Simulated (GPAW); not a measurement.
Two runs on InF3 (R-3c).

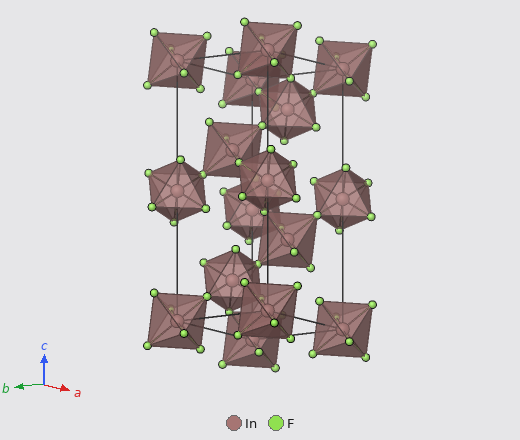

The structure (indium brown, fluorine green). Some periodic images of atoms are drawn too.

```
In F
1.0
     2.60214    1.50235    4.90751
    -2.60214    1.50235    4.90751
     0.00000   -3.00469    4.90751
In F
2 6
Cartesian
  0.0000 0.0000 7.3613
  0.0000 0.0000 0.0000
  -0.9219 1.4079 6.1344
  1.6802 0.0945 6.1344
  0.7583 1.5023 8.5881
  -1.6802 -0.0945 8.5881
  0.9219 -1.4079 8.5881
  -0.7583 -1.5023 6.1344
```

The cell and positions are those that the Materials Project relaxed with its own functionals (PBE, PBE+U or r2SCAN), kept fixed.

The first (GPAW, G0W0 on LDA, PAW, 4×4×4 mesh, 180 bands, screening to 78 eV, Godby-Needs plasmon pole) moved the gap on the mesh from 4.00 eV to 7.52 eV.

What gap does the second give (GPAW, one-shot HSE06 on LDA, PAW, 4×4×4 mesh, static)?

6.56 eV, that is −0.95 eV from the first. A hybrid holds a fixed share of exchange, and no screening is computed.

Wall times in the study that this comes from, which may hold more runs than are used here (GPAW, InF3, 8 atoms, cutoff 600 eV), all on 8 MPI ranks of Intel Xeon Platinum 8259CL at 2.50GHz (Skylake/Cascade Lake), shared host:

| run | level | k-mesh | bands | screening cutoff | frequencies | wall time |
| --- | --- | --- | --- | --- | --- | --- |
| SCF | LDA | 6×6×6 | – | – | – | 44 s |
| states at fixed density | LDA | 4×4×4 | 397 | – | – | 1.9 min |
| G0W0 | LDA | 4×4×4 | 180 | 78 eV | plasmon pole | 8 min |
| hybrid levels | HSE06 on LDA | 4×4×4 | – | – | – | 10 s |

Each time is that of one step. Some steps read the files of earlier runs, which need not all be listed here.

[Paths, hosts, dates, memory and timing lines, banners, echoed tables and standing remarks are left out of the program output.]

[Logs are printed without paths, hosts, clocks, repeated set-up lines and the standing remarks that a program may print on its own settings, such as how far it seeks lower states.]

[Runs of the session that timed out or met a known fault of the program may be left out.]

[Hosts, paths, dates, database ids (printed as entryN), source tags and the programs' standing remarks are cut or masked in the printed files.]
